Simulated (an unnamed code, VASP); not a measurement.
## AlN: VASP beside the unnamed code

One calculation is typed for both programs; each brings its own data sets and cutoff. How far apart do they land? The cell comes out of the VASP series on this material, whose earlier steps may have relaxed, scaled or displaced it; both programs get it as it stands.

Calculated with the unnamed code; plane waves, with VASP 6.6.1 beside it; relaxation of cell and atoms at r2SCAN and elastic constants at r2SCAN.

## Step 1: The starting structure

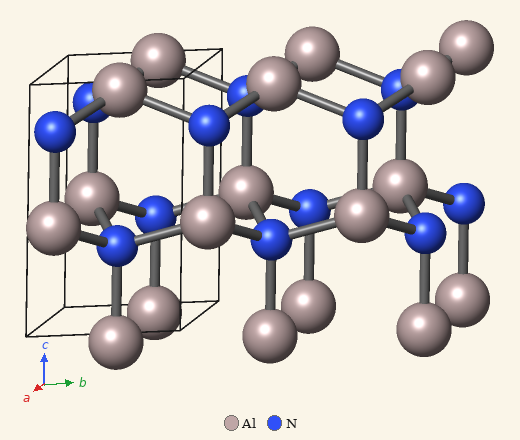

The starting structure, seen slightly off an axis (aluminium light grey, nitrogen blue). 2×3×1 cells are drawn. Some periodic images of atoms are drawn too.

## Step 2: VASP: relaxation of cell and atoms, r2SCAN

The relaxed volume is the usual yardstick between codes: its relative difference is about their pressure difference at one cell divided by the bulk modulus.

Lines of VASP's logs that name or quote its potential files are left out.

INCAR reads:

```
SYSTEM = AlN
PREC = Accurate
ENCUT = 520
EDIFF = 1E-06
NELM = 100
ISMEAR = 0
SIGMA = 0.03
LREAL = .FALSE.
ALGO = Normal
METAGGA = R2SCAN
LASPH = .TRUE.
NBANDS = 14
LORBIT = 11
LWAVE = .FALSE.
LCHARG = .FALSE.
KPAR = 8
IBRION = 2
NSW = 50
ISIF = 3
EDIFFG = -0.006
```

POSCAR reads:

```
AlN
1.0
    3.1054819656      0.0000000000      0.0000000000
   -1.5527409828      2.6894262733      0.0000000000
    0.0000000000      0.0000000000      4.9758523571
Al N
2 2
Direct
    0.6666666667      0.3333333333      0.5016745879
    0.3333333333      0.6666666667      0.0016745879
    0.6666666667      0.3333333333      0.8833254121
    0.3333333333      0.6666666667      0.3833254121
```

KPOINTS reads:

```
Automatic mesh
0
Gamma
8 8 4
0 0 0
```

Potentials, in the order of the species: Al and N (PBE family, release 64).

The run is started by

```bash
mpirun -np 8 vasp_std
```

Numbers of over 12 decimals in the logs are rounded to 6 here.

Log:

```text
[banner, memory and clock lines left out]
running    8 mpi-ranks, on    1 nodes
 distrk:  each k-point on    1 cores,    8 groups
 distr:  one band on    1 cores,    1 groups

 POSCAR found type information on POSCAR AlN
 POSCAR found :  2 types and       4 ions
|                                                                             |
|           W    W    AA    RRRRR   N    N  II  N    N   GGGG   !!!           |
|           W    W   A  A   R    R  NN   N  II  NN   N  G    G  !!!           |
|           W    W  A    A  R    R  N N  N  II  N N  N  G       !!!           |
|           W WW W  AAAAAA  RRRRR   N  N N  II  N  N N  G  GGG   !            |
|           WW  WW  A    A  R   R   N   NN  II  N   NN  G    G                |
|           W    W  A    A  R    R  N    N  II  N    N   GGGG   !!!           |
|                                                                             |
|     For optimal performance we recommend to set                             |
|       NCORE = 2 up to number-of-cores-per-socket                            |
|     NCORE specifies how many cores store one orbital (NPAR=cpu/NCORE).      |
|     This setting can greatly improve the performance of VASP for DFT.       |
|     The default, NCORE=1 might be grossly inefficient on modern             |
|     multi-core architectures or massively parallel machines. Do your        |
|     Unfortunately you need to use the default for GW and RPA                |
|     calculations (for HF NCORE is supported but not extensively tested      |
|     yet).                                                                   |
|                                                                             |

|                                                                             |
|               ----> ADVICE to this user running VASP <----                  |
|                                                                             |
|     You enforced a specific xc type in the INCAR file but a different       |
|     [... a line on the potential file left out ...]
|     I HOPE YOU KNOW WHAT YOU ARE DOING!                                     |
|                                                                             |

 LDA part: xc-table for (None), standard interpolation
 POSCAR, INCAR and KPOINTS ok, starting setup
 FFT: planning ... GRIDC
 FFT: planning ... GRID_SOFT
 FFT: planning ... GRID
 WAVECAR not read
 entering main loop
       N       E                     dE             d eps       ncg     rms          rms(c)
DAV:   1     0.356468005930E+02    0.35647E+02   -0.76330E+03   840   0.105E+03
DAV:   2    -0.430961613460E+02   -0.78743E+02   -0.71958E+02  1130   0.212E+02
DAV:   3    -0.470900468369E+02   -0.39939E+01   -0.39719E+01  1134   0.500E+01
DAV:   4    -0.471197491848E+02   -0.29702E-01   -0.29700E-01   960   0.491E+00
DAV:   5    -0.471201426758E+02   -0.39349E-03   -0.39347E-03  1122   0.576E-01    0.126E+01
DAV:   6    -0.381424858230E+02    0.89777E+01   -0.10047E+01  1020   0.233E+01    0.520E+00
DAV:   7    -0.384142615306E+02   -0.27178E+00   -0.13152E+00  1056   0.811E+00    0.337E+00
DAV:   8    -0.384657118267E+02   -0.51450E-01   -0.89241E-02   906   0.317E+00    0.863E-01
DAV:   9    -0.384558211149E+02    0.98907E-02   -0.27269E-02  1026   0.134E+00    0.229E-01
DAV:  10    -0.384563233542E+02   -0.50224E-03   -0.28446E-03  1014   0.388E-01    0.109E-01
DAV:  11    -0.384562389266E+02    0.84428E-04   -0.17276E-04  1092   0.112E-01    0.263E-02
DAV:  12    -0.384562396862E+02   -0.75963E-06   -0.84668E-06  1050   0.236E-02
   1 F= -.38456240E+02 E0= -.38456240E+02  d E =-.384562E+02
 curvature:   0.00 expect dE= 0.000E+00 dE for cont linesearch  0.000E+00
 trial: gam= 0.00000 g(F)=  0.108E-06 g(S)=  0.896E-04 ort = 0.000E+00 (trialstep = 0.100E+01)
 search vector abs. value=  0.897E-04
 bond charge predicted
       N       E                     dE             d eps       ncg     rms          rms(c)
DAV:   1    -0.384563244297E+02   -0.85503E-04   -0.25213E-03  1032   0.444E-01    0.762E-02
DAV:   2    -0.384561969940E+02    0.12744E-03   -0.32715E-04  1056   0.143E-01    0.224E-02
DAV:   3    -0.384561868032E+02    0.10191E-04   -0.27621E-05   978   0.410E-02    0.851E-03
DAV:   4    -0.384561815173E+02    0.52859E-05   -0.75488E-07   720   0.838E-03    0.326E-03
DAV:   5    -0.384561791792E+02    0.23380E-05   -0.83709E-08   540   0.357E-03    0.679E-04
DAV:   6    -0.384561790247E+02    0.15450E-06   -0.23044E-08   546   0.129E-03
   2 F= -.38456179E+02 E0= -.38456179E+02  d E =0.606615E-04
 trial-energy change:    0.000061  1 .order    0.000019   -0.000090    0.000128
 step:   0.2175(harm=  0.4120)  dis= 0.00001  next Energy=   -38.456249 (dE=-0.933E-05)
 bond charge predicted
       N       E                     dE             d eps       ncg     rms          rms(c)
DAV:   1    -0.384563040600E+02   -0.12488E-03   -0.16840E-03  1002   0.359E-01    0.612E-02
DAV:   2    -0.384562242192E+02    0.79841E-04   -0.21306E-04  1044   0.116E-01    0.181E-02
DAV:   3    -0.384562315044E+02   -0.72852E-05   -0.17524E-05   960   0.327E-02    0.698E-03
DAV:   4    -0.384562349720E+02   -0.34676E-05   -0.48939E-07   582   0.669E-03    0.264E-03
DAV:   5    -0.384562366100E+02   -0.16380E-05   -0.52283E-08   498   0.286E-03    0.540E-04
DAV:   6    -0.384562367331E+02   -0.12308E-06   -0.14832E-08   480   0.103E-03
   3 F= -.38456237E+02 E0= -.38456237E+02  d E =0.295311E-05
 curvature:  -0.18 expect dE=-0.507E-06 dE for cont linesearch -0.501E-06
 trial: gam=-0.14367 g(F)=  0.568E-07 g(S)=  0.271E-05 ort = 0.157E-04 (trialstep = 0.843E+00)
 search vector abs. value=  0.119E-06
 reached required accuracy - stopping structural energy minimisation
```

OUTCAR, selected parts (step 2):

```text
ion  position               nearest neighbor table
   1  0.667  0.333  0.502-   4 1.89   4 1.89   4 1.89   3 1.90   2 3.07   2 3.07   2 3.07   2 3.07
                             2 3.07   2 3.07
   2  0.333  0.667  0.002-   3 1.89   3 1.89   3 1.89   4 1.90   1 3.07   1 3.07   1 3.07   1 3.07
                             1 3.07   1 3.07
   3  0.667  0.333  0.883-   2 1.89   2 1.89   2 1.89   1 1.90
   4  0.333  0.667  0.383-   1 1.89   1 1.89   1 1.89   2 1.90

  LATTYP: Found a hexagonal cell.
 ALAT       =     3.1054819656
 C/A-ratio  =     1.6022802297

 Subroutine GETGRP returns: Found 12 space group operations
 (whereof  6 operations were pure point group operations)

The static configuration has the point symmetry C_3v.
 The point group associated with its full space group is C_6v.

 Found     30 irreducible k-points:

   k-points           NKPTS =     30   k-points in BZ     NKDIM =     30   number of bands    NBANDS=     14

   dimension x,y,z NGX =    24 NGY =   24 NGZ =   40
   dimension x,y,z NGXF=    48 NGYF=   48 NGZF=   80

   ENCUT  =  520.0 eV  38.22 Ry    6.18 a.u.   5.77  5.77  9.25*2*pi/ulx,y,z

   NELECT =      16.0000    total number of electrons

 k-points in reciprocal lattice and weights: Automatic mesh
   0.00000000  0.00000000  0.00000000       0.004
   0.12500000  0.00000000  0.00000000       0.023
   0.25000000  0.00000000  0.00000000       0.023
   0.37500000  0.00000000  0.00000000       0.023
   0.50000000  0.00000000  0.00000000       0.012
   0.12500000  0.12500000  0.00000000       0.023
   0.25000000  0.12500000  0.00000000       0.047
   0.37500000  0.12500000  0.00000000       0.047
   0.25000000  0.25000000  0.00000000       0.023
[...]
0.25000000  0.25000000  0.50000000       0.023
   0.37500000  0.25000000  0.50000000       0.023

 average (electrostatic) potential at core
       1 -74.4965       2 -74.4965       3 -62.7102       4 -62.7102

 E-fermi :   6.1123

 k-point     1 :       0.0000    0.0000    0.0000
  band No.  band energies     occupation
    ...
      4       5.0483      2.00000
      5       5.0483      2.00000
      6       5.7099      2.00000
      7       5.7099      2.00000
      8       5.9358      2.00000
      9      10.8707      0.00000
     10      13.4890      0.00000
     11      17.5667      0.00000
     12      17.9905      0.00000
     13      17.9905      0.00000
    ...

 k-point     2 :       0.1250    0.0000    0.0000
  band No.  band energies     occupation
    ...
      4       4.1817      2.00000
      5       4.8008      2.00000
      6       4.8969      2.00000
      7       5.6726      2.00000
      8       5.8431      2.00000
      9      11.7021      0.00000
     10      14.2354      0.00000
     11      16.6110      0.00000
     12      16.9169      0.00000
     13      18.5921      0.00000
    ...

 k-point     3 :       0.2500    0.0000    0.0000
  band No.  band energies     occupation
    ...
      4       2.4407      2.00000
      5       3.4453      2.00000
      6       4.3263      2.00000
      7       5.4932      2.00000
      8       5.5065      2.00000
      9      12.8891      0.00000
     10      14.3451      0.00000
     11      14.8476      0.00000
     12      16.9755      0.00000
     13      18.4501      0.00000
    ...

  Total       -0.0089663     -0.0089663     -0.0079909      0.0000000      0.0000000      0.0000000
  in kB       -0.3458104     -0.3458104     -0.3081914      0.0000000      0.0000000      0.0000000
  external PRESSURE =      -0.3332707 kB  Pullay stress =       0.0000000 kB

  energy-cutoff  :      520.00
  volume of cell :       41.54
      direct lattice vectors                 reciprocal lattice vectors
     3.105066772  0.000000000  0.000000000     0.322054266  0.185938117 -0.000000000
    -1.552533386  2.689066705  0.000000000     0.000000000  0.371876234  0.000000000
     0.000000000 -0.000000000  4.975235172     0.000000000  0.000000000  0.200995524

 POSITION                                       TOTAL-FORCE (eV/Angst)
 -----------------------------------------------------------------------------------
      1.55253      0.89636      2.49596        -0.000000      0.000000      0.000543
     -0.00000      1.79271      0.00834         0.000000     -0.000000      0.000543
      1.55253      0.89636      4.39474        -0.000000     -0.000000     -0.000543
     -0.00000      1.79271      1.90713        -0.000000      0.000000     -0.000543
 -----------------------------------------------------------------------------------
    total drift:                               -0.000000      0.000000      0.000251

  FREE ENERGIE OF THE ION-ELECTRON SYSTEM (eV)
  ---------------------------------------------------
  free  energy   TOTEN  =       -38.4562367331 eV

  energy  without entropy=      -38.4562367331  energy(sigma->0) =      -38.45623673

 reached required accuracy - stopping structural energy minimisation

 total charge
# of ion       s       p       d       tot
------------------------------------------
    1        0.368   0.451   0.000   0.818
    2        0.368   0.451   0.000   0.818
    3        1.230   2.675   0.000   3.905
    4        1.230   2.675   0.000   3.905
--------------------------------------------------
tot          3.196   6.250   0.000   9.447

[... 3 further parts left out ...]
```

CONTCAR:

```
AlN
   1.00000000000000
     3.1050667723768317    0.0000000000000000    0.0000000000000000
    -1.5525333861884159    2.6890667054212187    0.0000000000000000
     0.0000000000000000   -0.0000000000000000    4.9752351721455019
  Al              N
     2     2
Direct
     0.6666666667000030    0.3333333332999970    0.5016761643874273
     0.3333333332999970    0.6666666667000030    0.0016761643874273
     0.6666666667000030    0.3333333332999970    0.8833238356125707
     0.3333333332999970    0.6666666667000030    0.3833238356125707
```

## Step 3: unnamed code: relaxation of cell and atoms, r2SCAN

The unnamed code runs on its default PAW (the set named soft_2) files.

The same cell, functional, mesh and smearing now go to the unnamed code, which takes its cutoff from its data sets.

input.yaml reads:

```yaml
crystal:
  lattice:
    - [3.1054819656, 0.0, 0.0]
    - [-1.5527409828, 2.6894262733, 0.0]
    - [0.0, 0.0, 4.9758523571]
  atoms:
    - { symbol: Al, position: [0.6666666667, 0.3333333333, 0.5016745879] }
    - { symbol: Al, position: [0.3333333333, 0.6666666667, 0.0016745879] }
    - { symbol: "N", position: [0.6666666667, 0.3333333333, 0.8833254121] }
    - { symbol: "N", position: [0.3333333333, 0.6666666667, 0.3833254121] }
hamiltonian:
  xc: r2scan
  pseudopotentials: { kind: paw }
kpoints:
  mp_grid: { grid: [8, 8, 4] }
scf:
  occupations: { method: gaussian, width: 0.03 }
relax:
  f_tol: 0.01
  max_steps: 60
  cell: { stress_tol: 0.05 }
output:
  forces: true
  stress: true
```

The run is started by

```bash
dft run input.yaml --threads 4 --pin off --max-ram 9216MiB --backend cpu --events-out ev --progress --plain --runs-dir out
```

Log:

```text
Engine: dft, aarch64-unknown-linux-gnu
Pseudopotentials: kind: paw
Pseudopotential: Al, paw, valence charge 3, recommended cutoff 500 eV (meta_gga), Al.paw
Pseudopotential: N, paw, valence charge 5, recommended cutoff 500 eV (meta_gga), N.paw
Functional definition: r2SCAN
  parameter k0 = 0.174
  parameter k1 = 0.065
  parameter a1 = 4.9479
  exchange = r2scan_x(k0 = k0, k1 = k1, a1 = a1)
  correlation = r2scan_c
Crystal: 4 atoms, lattice volume = 41.558 Å³
Basis set: ecut = 500 eV, 1087 PW (Γ), exchange–correlation on 96×96×160 points (64 copies of the dense FFT grid, shifted against one another)
Bands: 12, of which v1, the nominal top of the filled ones, is band 8 counted from 1 (7 counted from 0)
Symmetry: 12 space group operations
Space group: P63mc (ITA 186), of the structure as read, at distance tolerance 3.5e-5 Å
k-points: 30 of 256 (time reversal used)
Non-local potential: Al, projectors of the file, l = 0: 2, l = 1: 2, l = 2: 1
Non-local potential: N, projectors of the file, l = 0: 2, l = 1: 2, l = 2: 1
PAW form: soft (Blöchl's): semilocal exchange-correlation on the pseudo side does not see the compensation charge
PAW frozen core: Al, regenerated for the run's functional (the file was generated under x = pbe(κ = 0.804, μ = 0.219515), c = pbe(β = 0.066725))
PAW frozen core: N, regenerated for the run's functional (the file was generated under x = pbe(κ = 0.804, μ = 0.219515), c = pbe(β = 0.066725))
PAW one-centre angular grid: Al, 302 points (default); XC on 160 Gauss nodes
PAW one-centre angular grid: N, 302 points (default); XC on 160 Gauss nodes
Initial density: superposition of atomic densities (neutral atoms: chi_scale 0, normalization atom), corrected by the library's trained network
Initial wavefunctions: pseudopotential atomic-orbital guess
Functional: x = r2scan, c = r2scan; τ floored in thin density (d = 2e-4 eV/Å³)
SCF iter   1: F=—  HF=-1856.827671 eV  |F-HF|=—  |Δ(HF+E_count)|=         —  Δρ=6.55e-3  dr2=1.75e-2  dr2_τ=3.15e-1  ethr=1.77e-3  ⟨swp⟩=6.2  Hψ=2414  notcnv=0
preconditioner: auto → none  [insulator: Δε(μ)=4.793 eV  Ē_g=14.242 eV  σ=0.030 eV  W_gap=1.00  n_scr=2 (ndim 8)  ℏωp=23.0 eV  f_vac=0.000  D(μ)=0.00/eV (n_scr^D=0)  ε∞_Penn≈3.6]
SCF iter   2: F=—  HF=-1856.970636 eV  |F-HF|=—  |Δ(HF+E_count)|=   1.43e-1  Δρ=4.51e-3  dr2=3.81e-3  dr2_τ=2.92e-4  ethr=1.09e-4  ⟨swp⟩=3.0  Hψ=1070  notcnv=0
SCF iter   3: F=—  HF=-1856.970308 eV  |F-HF|=—  |Δ(HF+E_count)|=   3.28e-4  Δρ=6.64e-4  dr2=1.35e-4  dr2_τ=5.83e-5  ethr=2.38e-5  ⟨swp⟩=2.0  Hψ=480  notcnv=0
SCF iter   4: F=—  HF=-1856.970296 eV  |F-HF|=—  |Δ(HF+E_count)|=   1.24e-5  Δρ=1.86e-4  dr2=1.51e-5  dr2_τ=8.86e-7  ethr=8.42e-7  ⟨swp⟩=2.1  Hψ=565  notcnv=0
SCF iter   5: F=—  HF=-1856.970293 eV  |F-HF|=—  |Δ(HF+E_count)|=   2.60e-6  Δρ=4.73e-5  dr2=1.09e-6  dr2_τ=1.08e-7  ethr=9.45e-8  ⟨swp⟩=2.0  Hψ=588  notcnv=0
SCF iter   6: F=—  HF=-1856.970293 eV  |F-HF|=—  |Δ(HF+E_count)|=   1.87e-8  Δρ=2.25e-5  dr2=2.49e-7  dr2_τ=4.68e-9  ethr=6.25e-10  ⟨swp⟩=4.0  Hψ=1198  notcnv=0
SCF iter   7: F=-1856.970293 eV  HF=-1856.970293 eV  |F-HF|=1.02e-8  |Δ(HF+E_count)|=   2.62e-8  Δρ=6.23e-6  dr2=1.90e-8  dr2_τ=4.22e-10  ethr=6.25e-10  ⟨swp⟩=4.0  Hψ=1141  notcnv=0
SCF 1 converged in 7 iterations: F = -1856.970293 eV  dr2 = 1.90e-8
  greatest PAW one-centre occupation: 0.794 electrons in one spin orbital (limit 2), on the N atom at site 2 (counted from 0), in its partial waves of l = 0
relax step   1: F+E_penalty+E_count = -1856.97029317 eV  Δ(F+E_penalty+E_count) = +0.000e0 eV  max|allowed force component| = 3.253e-4 eV/Å  Δτ_max = 0.0000 Å  P = +0.280 GPa  Ω = 41.558 Å³  (7 SCF iters, dr2 threshold 1.00e-7 eV, accepted)
[...]
relax step   2: F+E_penalty+E_count = -1856.97032355 eV  Δ(F+E_penalty+E_count) = -3.037e-5 eV  max|allowed force component| = 3.846e-4 eV/Å  Δτ_max = 0.0000 Å  P = +0.137 GPa  Ω = 41.587 Å³  energy of the carried Pulay correction = -6.902e-6 eV  (3 SCF iters, dr2 threshold 2.04e-7 eV, accepted)
[...]
relax step   3: F+E_penalty+E_count = -1856.97032852 eV  Δ(F+E_penalty+E_count) = -4.971e-6 eV  max|allowed force component| = 1.647e-4 eV/Å  Δτ_max = 0.0000 Å  P = -0.001 GPa  Ω = 41.614 Å³  energy of the carried Pulay correction = -1.349e-5 eV  (4 SCF iters, dr2 threshold 4.77e-8 eV, accepted)
[...]
relax step   4: F+E_penalty+E_count = -1856.97034510 eV  Δ(F+E_penalty+E_count) = -1.658e-5 eV  max|allowed force component| = 1.693e-4 eV/Å  Δτ_max = 0.0000 Å  P = -0.001 GPa  Ω = 41.614 Å³  stress off target by 1.94e-3 GPa  SCF on the basis re-selected at this cell (its energy is not comparable with the rows above)  (4 SCF iters)
basis re-selected at this cell: Δ(F+E_penalty+E_count) = -1.658e-5 eV, ΔP = -0.000 GPa vs the last step (what re-selecting the basis moved, of the pressure what is left beyond the Pulay correction that the steps carried, after the strain that the cell walked since its last selection, with what the two solves' SCF thresholds leave and, on support functions, any second-order correction that the steps lacked; it is no m [...]
SCF converged after 4 iterations
Free energy (F): -1856.970345 eV
Harris-Foulkes:  -1856.970345 eV  (|F-HF|=1.96e-11)
Internal energy: -1856.970345 eV  (E = F + TS)
E sigma→0 (E₀):  -1856.970345 eV
Fermi energy:    9.368565 eV
--- Per-component energies (eV) ---
  E_band       = 23.145449
  E_kinetic    = 321.366387
  E_local      = -448.703353  (includes V_loc(G=0)·N_el)
  E_nonlocal   = 108.521920
  E_hartree    = 157.352072
  E_xc         = -197.824093
  E_vxc        = -238.488680  (∫ρ·V_xc dr)
  E_paw        = -1204.935633  (= ΣΔE_a)
  E_vpaw       = -47.058056  (= ΣTr[D̂ρ^β])
  E_aug_tail   = 0.000038  (compensation charges beyond the density's cutoff)
  E_vtau       = 12.803054  (kinetic-family band-sum trace: ∫τ·v_τ [+ j·A + Jᵃ·Aᵃ] dr)
  E_ewald      = -592.568338
  E_core_change = -0.179345  (= ΣΔE_core)
  E_smearing   = -0.000000  (= −TS)
  E_closure    = 0.000000  (closes the sum)
  Σ components = -1856.970345   (vs F -1856.970345, Δ=0.00e0)
--- Forces (eV/Å), atoms counted from 1 ---
  atom   1  Al    -0.00000000     0.00000000     0.00026294
  atom   2  Al     0.00000000    -0.00000000     0.00026294
  atom   3  N     -0.00000000    -0.00000000    -0.00007567
  atom   4  N      0.00000000     0.00000000    -0.00007567
  max |Σ_I F_I| component: 3.75e-4 eV/Å
--- Stress (GPa, compression-positive) ---
       -0.000717       0.000000      -0.000000
        0.000000      -0.000717       0.000000
        0.000000       0.000000      -0.001939
  P = ⅓ Tr σ = -0.0011 GPa (-0.011 kbar)
--- Relaxed structure (3 steps of the walk, 3 accepted, 1 SCFs on fresh bases) ---
  F+E_penalty+E_count = -1856.97034510 eV   max|allowed force component| = 1.693e-4 eV/Å   (the final SCF, on the basis selected at the relaxed cell)
  cell:  # Å, volume = 41.6139 Å³
    - [3.106746, 0.0, 0.0]
    - [-1.553373, 2.690521, 0]
    - [0.0, 0, 4.978472]
  atoms:
    - { symbol: Al, position: [0.666667, 0.333333, 0.501691] }
    - { symbol: Al, position: [0.333333, 0.666667, 0.00169081] }
    - { symbol: N, position: [0.666667, 0.333333, 0.883309] }
    - { symbol: N, position: [0.333333, 0.666667, 0.383309] }
```

Elapsed: 3.7 s, on 4 threads of Arm Neoverse V1, shared host; peak memory 0.42 GiB; 13 s of CPU time.

(Part 1 of 2 ends here.)

[Lines on the potential files, build, host, timing and source positions are cut from VASP's logs without a mark.]

[Logs are printed without paths, hosts, clocks, repeated set-up lines and the standing remarks that a program may print on its own settings, such as how far it seeks lower states.]

[Hosts, paths, dates, database ids (printed as entryN), source tags and the programs' standing remarks are cut or masked in the printed files.]
